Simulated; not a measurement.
# CaF₂: Seebeck coefficient against doping

Fluorite (CaF₂) (space group Fm3̄m, No. 225), a = 5.462 Å. Bands from Quantum ESPRESSO (LDA, 16 × 16 × 16 k-points) were interpolated to a fine mesh. The curves assume rigid bands and one relaxation time τ for all carriers.

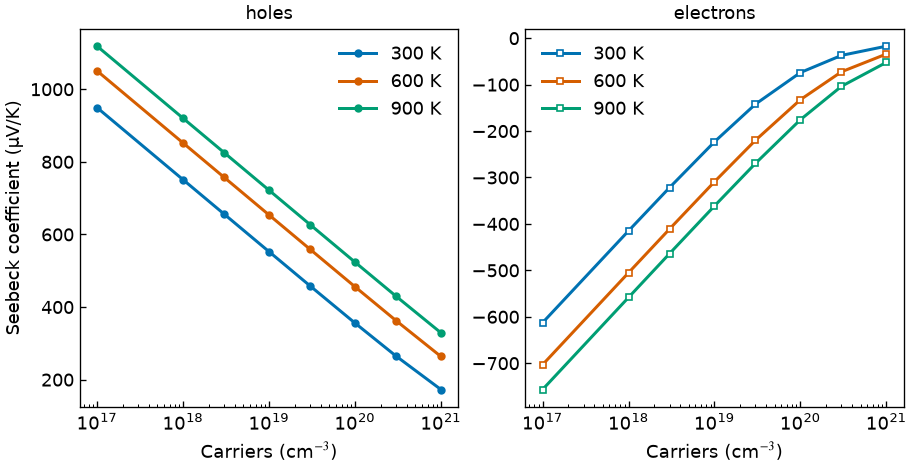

At 300 K and 10²⁰ carriers per cm³, S is 356 µV/K for holes and −74 µV/K for electrons. The larger value goes with the band edge that holds more states: the density-of-states masses at 300 K are 7.4 m_e for holes and 0.55 m_e for electrons, all valleys counted. Between 10¹⁸ and 10¹⁹ cm⁻³ |S| of holes falls by 198 µV/K, close to (k_B/e) ln 10 = 198 µV/K, the step per tenfold doping when carriers are few enough for Boltzmann statistics. At every doping shown |S| is larger at 900 K than at 300 K. A crystal with so wide a gap can hardly be doped like this; the curves show what its bands alone would give.

Unless a measurement is named, the values are calculated.

Measured cost of this study's runs, whether or not they are used above (LDA, CaF2, 3 atoms), on shared hosts:

| program | run | k-mesh | cutoff | dense mesh | hardware | runs | wall time |
| --- | --- | --- | --- | --- | --- | --- | --- |
| Quantum ESPRESSO's pw.x | SCF | 6×6×6 | 84 Ry | – | 8 MPI ranks of Intel Xeon 6975P-C (Granite Rapids) | 5 | 2.3 to 3.8 s each |
| Quantum ESPRESSO's pw.x | SCF | 8×8×8 | 84 Ry | – | 8 MPI ranks of Intel Xeon 6975P-C (Granite Rapids) | 1 | 4.3 s |
| Quantum ESPRESSO's pw.x | states at fixed density | 18×18×18 | 84 Ry | 18×18×18 | 8 MPI ranks of Intel Xeon 6975P-C (Granite Rapids) | 1 | 11 s |
| Quantum ESPRESSO's pw.x | bands at fixed density | – | 84 Ry | – | 8 MPI ranks of Intel Xeon 6975P-C (Granite Rapids) | 7 | 1.3 to 9.7 s each |
| Quantum ESPRESSO's pw.x | relaxation of atoms | 6×6×6 | 84 Ry | – | 8 MPI ranks of Intel Xeon 6975P-C (Granite Rapids) | 2 | 12 s each |
| Quantum ESPRESSO's ph.x | phonons by linear response | 8×8×8 | 84 Ry | – | 8 MPI ranks of Intel Xeon 6975P-C (Granite Rapids) | 1 | 65 s |
| Quantum ESPRESSO's dynmat.x | zone-centre modes, IR and Raman | 8×8×8 | 84 Ry | – | 1 thread of Intel Xeon 6975P-C (Granite Rapids) | 2 | 0.63 to 0.64 s each |
| Quantum ESPRESSO's pw.x | SCF | 8×8×8 | 45 Ry | – | 8 MPI ranks of Intel Xeon 6975P-C (Granite Rapids) | 1 | 2.4 s |
| Quantum ESPRESSO's pw.x | states at fixed density | 16×16×16 | 45 Ry | 16×16×16 | 8 MPI ranks of Intel Xeon 6975P-C (Granite Rapids) | 1 | 3.2 s |
| Quantum ESPRESSO's pw.x | bands at fixed density | – | 45 Ry | – | 8 MPI ranks of Intel Xeon 6975P-C (Granite Rapids) | 1 | 3.4 s |

Each time is that of one step. Some steps read the files of earlier runs, which need not all be listed here.

[This study's Quantum ESPRESSO runs used version 7.5.]
